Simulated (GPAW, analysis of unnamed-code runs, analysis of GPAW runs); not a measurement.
# Local vibrational mode of the N-H pair in ZnO (PBE) (GPAW)

How near does this set-up come to the measured local vibrational mode? Subject: N-H pair in ZnO. Set-up: PBE, plane waves 500 eV, 32-site cell, PBE lattice, k: the zone centre alone, charge +1. The model is a cell of 32 host atoms with N put on another atom's site and H put in between. The frequencies come from force constants among the defect atom and its neighbours, with the masses of the isotopes named.

What was measured. N-H stretch, 1H: 3150.6 cm⁻¹, by FTIR absorption (quoted in “Hydrogen-related defects in hydrothermally grown ZnO studied by Fourier Transform Infrared Spectroscopy”, 2010, Halvard Haug, quoting earlier work (2007)). N-D stretch, 2H: 2339.7 cm⁻¹, by FTIR absorption (quoted in “Hydrogen-related defects in hydrothermally grown ZnO studied by Fourier Transform Infrared Spectroscopy”, 2010, Halvard Haug, quoting earlier work (2007)).

Calculated with GPAW 26.7.0; GPAW plane-wave PAW DFT, PBE; relaxation of all atoms of a defect supercell.

## Step 1: The starting structure

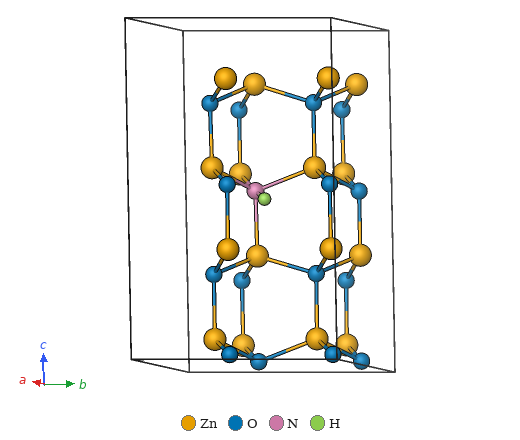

Start, viewed slightly off an axis; zinc orange, oxygen blue, nitrogen pink, hydrogen green.

The cell holds 33 atoms: 16 Zn, 15 O, 1 N and 1 H. Its edges and angles: a = 6.533 Å, b = 6.533 Å, c = 10.541 Å, α = 90.0°, β = 90.0°, γ = 120.0°. It derives from ZnO (space group P6_3mc). Nearest the centre at fractional (0.753, 0.377, 0.424): H33 at 0.51 Å, N20 at 0.51 Å, Zn22 at 1.86 Å, Zn30 at 1.88 Å, Zn17 at 1.92 Å, Zn6 at 2.50 Å, O4 at 2.84 Å, O12 at 2.84 Å. The cell carries charge +1.

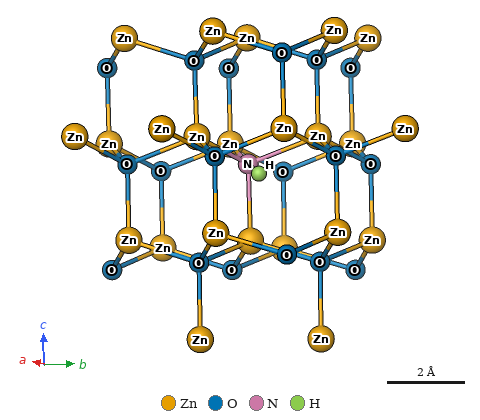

The atoms within 5 Å of the centre.

The host's primitive cell comes from a first run (GPAW plane-wave PAW DFT, PBE; relaxation of cell and atoms of a defect-free cell): vectors of 3.266, 3.266 and 5.271 Å. That is 12.18 Å³ an atom, 2.3 % over the diffraction cell's volume. The supercell is built on it.

## Step 2: Relaxation, charge +1

Every later number rests on the structure around the defect, so the atoms are relaxed at the host's lattice first.

Contents of run.py:

```python
import numpy as np
from ase.io import read, write
from ase.parallel import parprint, world
from gpaw import GPAW, PW
from ase.optimize import BFGS

atoms = read('POSCAR')
magmoms = np.zeros(len(atoms))
magmoms[[19, 32, 21, 29]] = 1 / 4
atoms.set_initial_magnetic_moments(magmoms)
calc = GPAW(mode=PW(500),
            xc='PBE',
            kpts={'size': (1, 1, 1), 'gamma': True},
            charge=1,
            occupations={'name': 'fermi-dirac', 'width': 0.01, 'fixmagmom': True},
            nbands=152,
            convergence={'density': 1e-05, 'forces': 0.001},
            maxiter=150,
            symmetry='off',
            txt='gpaw.txt')
atoms.calc = calc
opt = BFGS(atoms, trajectory='relax.traj', logfile='-')
done = opt.run(fmax=0.01, steps=80)
parprint('Converged:', done)
energy = atoms.get_potential_energy()
forces = atoms.get_forces()
parprint(f'Energy: {energy:.6f} eV, largest force {np.linalg.norm(forces, axis=1).max():.4f} eV/A')
calc.write('gs.gpw')
write('final.xyz', atoms)
parprint('Moments:', atoms.get_magnetic_moments().round(3))
for s in range(calc.get_number_of_spins()):
    parprint('Levels (eV), spin', s, calc.get_eigenvalues(kpt=0, spin=s)[-16:].round(3))
```

Contents of POSCAR:

```
Zn O  Zn O  Zn O  Zn O  Zn O  N  Zn O  Zn O  Zn O  H 
 1.0000000000000000
     6.5329230732243202    0.0000000000000000    0.0000000000000000
    -3.2664615366121601    5.6575942071271372   -0.0000000039885051
     0.0000000000000000   -0.0000000073719128   10.5410797372057701
 Zn  O   Zn  O   Zn  O   Zn  O   Zn  O   N   Zn  O   Zn  O   Zn  O   H  
   2   2   2   2   2   2   2   2   2   1   1   2   2   2   2   2   2   1
Direct
  0.1684697235756018  0.3327915692763245  0.2485820018775749
  0.3345190264749981  0.1645938219237011 -0.0007396381465583
  0.3326650844023448  0.1633319325332754  0.1894575886881028
  0.1637742979706388  0.3333387006188930  0.4388631791535266
  0.1654038608648011  0.3351624595190519  0.7490410728242970
  0.3355047765994544  0.1658741934041643  0.5008892316588255
  0.3331810715175104  0.1644139532402895  0.6881514718229168
  0.1656321904397254  0.3310861190136337  0.9409465714569420
  0.1698006889340740  0.8340613360334713  0.2506549201573930
  0.3367879366095189  0.6683791456554421  0.0003433820609344
  0.3335681976879771  0.6698438510938096  0.1894849880936490
  0.1638017878757314  0.8310161318727712  0.4404514763868095
  0.1640433686485556  0.8338793015194851  0.7504881768316511
  0.3325698964041837  0.6672080221820764  0.5017081774614165
  0.3301153454729180  0.6638056755884354  0.6895431401352647
  0.1671155371486487  0.8327689707205782  0.9412980561172692
  0.6663329356204926  0.3341912648916021  0.2481669962952545
  0.8348671677921198  0.1675777680206691 -0.0017598591577584
  0.8361243102223197  0.1685576393786549  0.1883536625316993
  0.6673678415197696  0.3307940353988958  0.4389701443718383
  0.6690024327676521  0.3357629303862435  0.7511393973772206
  0.8317194962857268  0.1683655084428058  0.5006050139565414
  0.8311106565547832  0.1633456363568132  0.6889425833752080
  0.6634712386337013  0.3305356752588472  0.9391395915298063
  0.6701164187935140  0.8355075231228716  0.2502621208272169
  0.8330781896934231  0.6635196312260712 -0.0003490399050315
  0.8306997779841356  0.6646324788760259  0.1906618280692957
  0.6647236396616725  0.8338077313884891  0.4381733854773522
  0.6690422655958909  0.8322557631438785  0.7499614833545318
  0.8361981523492680  0.6674435901431819  0.5009802761887474
  0.8361571693735259  0.6677240358585411  0.6906018543621194
  0.6679187746183120  0.8315202268436767  0.9404127679227268
  0.8390073120251912  0.4222077822128996  0.4086238507492232
```

The run is started by

```bash
$ OMP_NUM_THREADS=1 mpirun -n 4 gpaw python run.py > stdout
```

What it wrote:

```text
__  _  _
 | _ |_)|_||  |
 |__||  | ||/\| - 26.7.0

Input parameters:
  mode=PW(ecut=500.0),
  charge=1,
  convergence={'density': 1e-05, 'forces': 0.001},
  kpts=MonkhorstPack(size=(1, 1, 1), gamma=True),
  maxiter=150,
  nbands=152,
  occupations=Occupations(name='fermi-dirac', width=0.01, fixmagmom=True),
  symmetry=Symmetry(point_group=False, time_reversal=False),
  xc=XC(name='PBE')

Diagonalizing LCAO Hamiltonian
Converting LCAO to pw mode

          O       O

          ZnO     ZnO

            Zn      Zn
               O       O
          O  Zn   O  Zn

            O  Zn   N HZn
          Zn      Zn
            Zn      Zn

             ZnO     ZnO

               Zn      Zn

Atoms  # Å, Bohr magnetons
|    | symbol |         x |        y |         z |    initial magnetic moments |
|----|--------|-----------|----------|-----------|-----------------------------|
|  0 |     Zn |  0.013549 | 1.882800 |  2.620323 | ( 0.0000,  0.0000,  0.0000) |
|  1 |     Zn |  1.647748 | 0.931205 | -0.007797 | ( 0.0000,  0.0000,  0.0000) |
|  2 |      O |  1.639758 | 0.924066 |  1.997088 | ( 0.0000,  0.0000,  0.0000) |
|  3 |      O | -0.018913 | 1.885895 |  4.626092 | ( 0.0000,  0.0000,  0.0000) |
|  4 |     Zn | -0.014225 | 1.896213 |  7.895702 | ( 0.0000,  0.0000,  0.0000) |
|  5 |     Zn |  1.650005 | 0.938449 |  5.279913 | ( 0.0000,  0.0000,  0.0000) |
|  6 |      O |  1.639594 | 0.930187 |  7.253860 | ( 0.0000,  0.0000,  0.0000) |
|  7 |      O |  0.000582 | 1.873151 |  9.918593 | ( 0.0000,  0.0000,  0.0000) |
|  8 |     Zn | -1.615134 | 4.718781 |  2.642173 | ( 0.0000,  0.0000,  0.0000) |
|  9 |     Zn |  0.016975 | 3.781418 |  0.003620 | ( 0.0000,  0.0000,  0.0000) |
| 10 |      O | -0.008844 | 3.789705 |  1.997376 | ( 0.0000,  0.0000,  0.0000) |
| 11 |      O | -1.644378 | 4.701552 |  4.642834 | ( 0.0000,  0.0000,  0.0000) |
| 12 |     Zn | -1.652152 | 4.717751 |  7.910956 | ( 0.0000,  0.0000,  0.0000) |
| 13 |     Zn | -0.006756 | 3.774792 |  5.288546 | ( 0.0000,  0.0000,  0.0000) |
| 14 |      O | -0.011678 | 3.755543 |  7.268529 | ( 0.0000,  0.0000,  0.0000) |
| 15 |      O | -1.628455 | 4.711469 |  9.922298 | ( 0.0000,  0.0000,  0.0000) |
| 16 |     Zn |  3.261479 | 1.890719 |  2.615948 | ( 0.0000,  0.0000,  0.0000) |
| 17 |     Zn |  4.906737 | 0.948087 | -0.018551 | ( 0.0000,  0.0000,  0.0000) |
| 18 |      O |  4.911749 | 0.953631 |  1.985451 | ( 0.0000,  0.0000,  0.0000) |
| 19 |      N |  3.279337 | 1.871498 |  4.627219 | ( 0.0000,  0.0000,  0.2500) |
| 20 |     Zn |  3.273785 | 1.899610 |  7.917820 | ( 0.0000,  0.0000,  0.0000) |
| 21 |     Zn |  4.883600 | 0.952544 |  5.276917 | ( 0.0000,  0.0000,  0.2500) |
| 22 |      O |  4.896020 | 0.924143 |  7.262199 | ( 0.0000,  0.0000,  0.0000) |
| 23 |      O |  3.254724 | 1.870037 |  9.899545 | ( 0.0000,  0.0000,  0.0000) |
| 24 |     Zn |  1.648666 | 4.726963 |  2.638033 | ( 0.0000,  0.0000,  0.0000) |
| 25 |     Zn |  3.275074 | 3.753925 | -0.003679 | ( 0.0000,  0.0000,  0.0000) |
| 26 |      O |  3.255901 | 3.760221 |  2.009782 | ( 0.0000,  0.0000,  0.0000) |
| 27 |      O |  1.618988 | 4.717346 |  4.618821 | ( 0.0000,  0.0000,  0.0000) |
| 28 |     Zn |  1.652270 | 4.708565 |  7.905404 | ( 0.0000,  0.0000,  0.0000) |
| 29 |     Zn |  3.282639 | 3.776125 |  5.280873 | ( 0.0000,  0.0000,  0.2500) |
| 30 |      O |  3.281456 | 3.777712 |  7.279689 | ( 0.0000,  0.0000,  0.0000) |
| 31 |      O |  1.647333 | 4.704404 |  9.912966 | ( 0.0000,  0.0000,  0.0000) |
| 32 |      H |  4.102045 | 2.388680 |  4.307337 | ( 0.0000,  0.0000,  0.2500) |

Unit cell  # Å
| periodic |         x |         y |         z |   lengths |     angles |
|----------|-----------|-----------|-----------|-----------|------------|
|      yes |  6.532923 |  0.000000 |  0.000000 |  6.532923 |  90.000000 |
|      yes | -3.266462 |  5.657594 | -0.000000 |  6.532851 |  90.000000 |
|      yes |  0.000000 | -0.000000 | 10.541080 | 10.541080 | 120.000365 |

Number of symmetries: 1
Symmetry operations  # r_c * U_cc + t_c -> r_c
|   | kind |            matrix            |
|---|------|------------------------------|
| 0 |  E   |  1, 0, 0,  0, 1, 0,  0, 0, 1 |

BZ-sampling:
  Number of BZ points: 1
  Number of IBZ points: 1

  Monkhorst-Pack size: [1, 1, 1]
  Monkhorst-Pack shift: [0, 0, 0]

K-points  # in reciprocal-cell coordinates
|   |                                coordinates |     weight |
|---|--------------------------------------------|------------|
| 0 | (  0.00000000,   0.00000000,   0.00000000) | 1.00000000 |

Plane wave coefficients: 4949
Cutoff: 500.0 eV

Spin-components: 2 (collinear spins)
Bands:           152
Projectors:      179
Spin-degeneracy: 1
Datatype:        float64

Density:
  Valence electrons: 288.0
  Components: 2
  Grid points: [35 35 56]
  Charge: 1.0  # |e|

Potential:
  Grid points: [35 35 56]

species:
  Zn:
    name:    Zinc
    Z:       30.0
    valence: 12
    core:    18
    charge:  0.0  # [|e|]
    compensation charges:
      type: gauss
      rc: 0.37  # [Å]
      lmax: 2
    cutoffs:
      filter: 2.14  # [Å]
      core: 2.28  # [Å]
    projectors
    | kind |    occ | energy [eV] | rcut [Å] |
    |------|--------|-------------|----------|
    |   4s |  2.000 |      -5.977 |    1.286 |
    |   4p |  0.000 |      -1.117 |    1.270 |
    |   3d | 10.000 |     -10.142 |    1.180 |
    |    s |        |      21.234 |    1.286 |
    |    p |        |      26.095 |    1.270 |
    |    d |        |      17.070 |    1.180 |

    Using partial waves for Zn as LCAO basis

  O:
    name:    Oxygen
    Z:       8.0
    valence: 6
    core:    2
    charge:  0.0  # [|e|]
    compensation charges:
      type: gauss
      rc: 0.21  # [Å]
      lmax: 2
    cutoffs:
      filter: 1.17  # [Å]
      core: 0.83  # [Å]
    projectors
    | kind |    occ | energy [eV] | rcut [Å] |
    |------|--------|-------------|----------|
    |   2s |  2.000 |     -23.961 |    0.688 |
    |   2p |  4.000 |      -9.029 |    0.598 |
    |    s |        |       3.251 |    0.688 |
    |    p |        |      18.182 |    0.598 |
    |    d |        |       0.000 |    0.619 |

    Using partial waves for O as LCAO basis

  N:
    name:    Nitrogen
    Z:       7.0
    valence: 5
    core:    2
    charge:  0.0  # [|e|]
    compensation charges:
      type: gauss
      rc: 0.18  # [Å]
      lmax: 2
    cutoffs:
      filter: 1.11  # [Å]
      core: 0.96  # [Å]
    projectors
    | kind |    occ | energy [eV] | rcut [Å] |
    |------|--------|-------------|----------|
    |   2s |  2.000 |     -18.583 |    0.603 |
[...]
Maximum error relative to the maximum force is below inf
- Maximum [total energy] change in last 3 cyles: 0.0005 eV / valence electron
- Maximum integral of absolute [eigenst]ate change: 4e-08 eV^2 / valence electron
maximum number of iterations: 150

SCF iterations
|iter     | |      energy | eigst |  dens |force |  magmom |
|---------|-|-------------|-------|-------|------|---------|
|iter:   1| | -142.257603c| -3.68 |       |      |  +1.0000|
[...]
|iter:   4| | -142.257584c| -5.79 | -4.35 |      |  +1.0000|
|iter:   5| | -142.257583c| -6.10 | -4.49 |      |  +1.0000|
|iter:   6| | -142.257583c| -6.37 | -4.66 |      |  +1.0000|
|iter:   7| | -142.257583c| -6.80 | -5.02c|      |  +1.0000|
|iter:   8| | -142.257583c| -7.13 | -5.18c|      |  +1.0000|
|iter:   9| | -142.257583c| -7.77c| -5.44c|-2.00 |  +1.0000|
|iter:  10| | -142.257583c| -8.20c| -5.94c|-3.80c|  +1.0000|

Converged in 10 steps
SCF loop duration: 14.004 s (1.400 s/step)
Energy contributions relative to reference atoms: (reference = -813888.222630)

Energy contributions:
  Kinetic:         237.977754
  Coulomb:        -199.446461
  Zero:              0.088059
  External:          0.000000
  Xc:             -180.876758
  Entropy:          -0.000354
  Spinorbit:         0.000000
  ----------------------------
  Free energy:    -142.257760
  Extrapolated:   -142.257583

dipole moment: (1.955616, 1.980509, 56.018478)  # |e|*Ang

Total magnetic moment: (0.000000, 0.000000, 1.000000)

Local magnetic moments
|        x |        y |         z |
|----------|----------|-----------|
[...]
Fermi levels: 4.367, 4.003
Eigenvalues  # (at kpt = [0.000, 0.000, 0.000])
| band index |      eig [eV] | occ [0-1] |      eig [eV] | occ [0-1] |
|------------|---------------|-----------|---------------|-----------|
[...]
|        ... |               |           |               |           |
[...]
Gap: 0.573 eV
Transition (v -> c):
  (s=1, k=0, n=143, [0.00, 0.00, 0.00]) -> (s=0, k=0, n=144, [0.00, 0.00, 0.00])
No difference between direct/indirect transitions

Forces  # eV/Ang
|        x |        y |        z |
|----------|----------|----------|
[...]
O       O

          ZnO     ZnO
                     O
            Zn      Zn
                O      O
          O  Zn   O  Zn

            O   Zn   N Zn
          Zn      Zn
            Zn       O
                    Zn
             ZnO     ZnO

               Zn      Zn

Atoms  # Å, Bohr magnetons
|    | symbol |         x |        y |         z |    initial magnetic moments |
|----|--------|-----------|----------|-----------|-----------------------------|
[...]
| 15 |      O | -1.635779 | 4.713861 |  9.871040 | ( 0.0000,  0.0000,  0.0173) |
| 16 |     Zn |  3.180044 | 1.832050 |  2.517567 | ( 0.0000,  0.0000,  0.0125) |
| 17 |     Zn |  4.912553 | 0.924714 | -0.011207 | ( 0.0000,  0.0000,  0.0100) |
| 18 |      O |  4.875772 | 0.902522 |  1.955974 | ( 0.0000,  0.0000,  0.0327) |
| 19 |      N |  3.520546 | 2.029857 |  4.490253 | ( 0.0000,  0.0000,  0.0795) |
| 20 |     Zn |  3.322404 | 1.913844 |  7.956318 | ( 0.0000,  0.0000,  0.0103) |
| 21 |     Zn |  4.914983 | 0.846247 |  5.380346 | ( 0.0000,  0.0000,  0.0339) |
| 22 |      O |  4.938295 | 0.910534 |  7.326790 | ( 0.0000,  0.0000,  0.0288) |
| 23 |      O |  3.271698 | 1.884373 |  9.921185 | ( 0.0000,  0.0000,  0.0211) |
| 24 |     Zn |  1.595358 | 4.689283 |  2.628657 | ( 0.0000,  0.0000,  0.0106) |
| 25 |     Zn |  3.259599 | 3.784702 | -0.011450 | ( 0.0000,  0.0000,  0.0100) |
| 26 |      O |  3.222029 | 3.765466 |  1.955990 | ( 0.0000,  0.0000,  0.0327) |
| 27 |      O |  1.570474 | 4.676061 |  4.625228 | ( 0.0000,  0.0000,  0.0597) |
| 28 |     Zn |  1.592255 | 4.688080 |  7.982768 | ( 0.0000,  0.0000,  0.0109) |
| 29 |     Zn |  3.190871 | 3.828892 |  5.381725 | ( 0.0000,  0.0000,  0.0338) |
| 30 |      O |  3.259600 | 3.814537 |  7.327571 | ( 0.0000,  0.0000,  0.0288) |
| 31 |      O |  1.584883 | 4.682808 |  9.940478 | ( 0.0000,  0.0000,  0.0246) |
| 32 |      H |  4.358942 | 2.517406 |  4.151280 | ( 0.0000,  0.0000, -0.0011) |

Unit cell  # Å
| periodic |         x |         y |         z |   lengths |     angles |
|----------|-----------|-----------|-----------|-----------|------------|
|      yes |  6.532923 |  0.000000 |  0.000000 |  6.532923 |  90.000000 |
|      yes | -3.266462 |  5.657594 | -0.000000 |  6.532851 |  90.000000 |
|      yes |  0.000000 | -0.000000 | 10.541080 | 10.541080 | 120.000365 |

Initialization done in: 0.753 s

convergence criteria:
- Maximum integral of absolute [dens]ity change: 1e-05 electrons / valence electron
- Maximum change in the atomic [forces] across last 2 cycles: 0.001 eV/Ang OR
Maximum error relative to the maximum force is below inf
- Maximum [total energy] change in last 3 cyles: 0.0005 eV / valence electron
- Maximum integral of absolute [eigenst]ate change: 4e-08 eV^2 / valence electron
maximum number of iterations: 150

SCF iterations
|iter     | |      energy | eigst |  dens |force |  magmom |
|---------|-|-------------|-------|-------|------|---------|
|iter:   1| | -142.257638c| -4.02 |       |      |  +1.0000|
|iter:   2| | -142.257632c| -5.21 | -4.10 |      |  +1.0000|
|iter:   3| | -142.257626c| -5.72 | -4.34 |      |  +1.0000|
|iter:   4| | -142.257624c| -6.05 | -4.46 |      |  +1.0000|
|iter:   5| | -142.257623c| -6.44 | -4.65 |      |  +1.0000|
|iter:   6| | -142.257623c| -6.68 | -4.80 |      |  +1.0000|
|iter:   7| | -142.257623c| -7.15 | -5.18c|      |  +1.0000|
|iter:   8| | -142.257623c| -7.63c| -5.30c|-2.09 |  +1.0000|
|iter:   9| | -142.257623c| -8.02c| -5.63c|-3.29c|  +1.0000|

Converged in 9 steps
SCF loop duration: 12.499 s (1.389 s/step)
Energy contributions relative to reference atoms: (reference = -813888.222630)

Energy contributions:
  Kinetic:         237.965330
  Coulomb:        -199.435075
  Zero:              0.088099
  External:          0.000000
  Xc:             -180.875800
  Entropy:          -0.000354
  Spinorbit:         0.000000
  ----------------------------
  Free energy:    -142.257800
  Extrapolated:   -142.257623

dipole moment: (1.957674, 1.980583, 56.011450)  # |e|*Ang

Total magnetic moment: (0.000000, 0.000000, 1.000000)

Local magnetic moments
|        x |        y |         z |
|----------|----------|-----------|
[...]
Fermi levels: 4.367, 4.003
Eigenvalues  # (at kpt = [0.000, 0.000, 0.000])
| band index |      eig [eV] | occ [0-1] |      eig [eV] | occ [0-1] |
|------------|---------------|-----------|---------------|-----------|
[...]
|        ... |               |           |               |           |
[...]
|        144 |         4.636 |     0.000 |         4.654 |     0.000 |
|        145 |         7.243 |     0.000 |         7.263 |     0.000 |
|        146 |         7.308 |     0.000 |         7.327 |     0.000 |
|        147 |         8.696 |     0.000 |         8.710 |     0.000 |
|        148 |         9.032 |     0.000 |         9.043 |     0.000 |
|        149 |         9.309 |     0.000 |         9.313 |     0.000 |
|        150 |         9.340 |     0.000 |         9.351 |     0.000 |
|        151 |         9.397 |     0.000 |         9.413 |     0.000 |

Gap: 0.573 eV
Transition (v -> c):
  (s=1, k=0, n=143, [0.00, 0.00, 0.00]) -> (s=0, k=0, n=144, [0.00, 0.00, 0.00])
No difference between direct/indirect transitions

Forces  # eV/Ang
|        x |        y |        z |
|----------|----------|----------|
[...]
|  0.00401 | -0.00181 | -0.00041 |  # Zn  25
|  0.00184 |  0.00239 | -0.00448 |  # O   26
|  0.00015 |  0.00033 |  0.00484 |  # O   27
| -0.00295 | -0.00121 | -0.00029 |  # Zn  28
|  0.00030 |  0.00673 |  0.00272 |  # Zn  29
| -0.00301 |  0.00240 | -0.00865 |  # O   30
| -0.00032 |  0.00170 |  0.00582 |  # O   31
|  0.00690 |  0.00106 |  0.00024 |  # H   32

# Writing to gs.gpw (mode='')
```

Run time: 12 min. Hardware: 4 MPI ranks of Arm Neoverse V2, shared host; peak memory 1.3 GiB.

The run converged, but on settings that a careful run would not use, so its numbers are not the defect's.

(Part 1 of 2 ends here.)

[Logs are printed without paths, hosts, clocks, repeated set-up lines and the standing remarks that a program may print on its own settings, such as how far it seeks lower states.]

[Hosts, paths, dates, database ids (printed as entryN), source tags and the programs' standing remarks are cut or masked in the printed files.]

[For some hosts the program warned that the k-mesh of the response run may be too coarse for force constants and the static dielectric constant; such warnings are not shown here.]
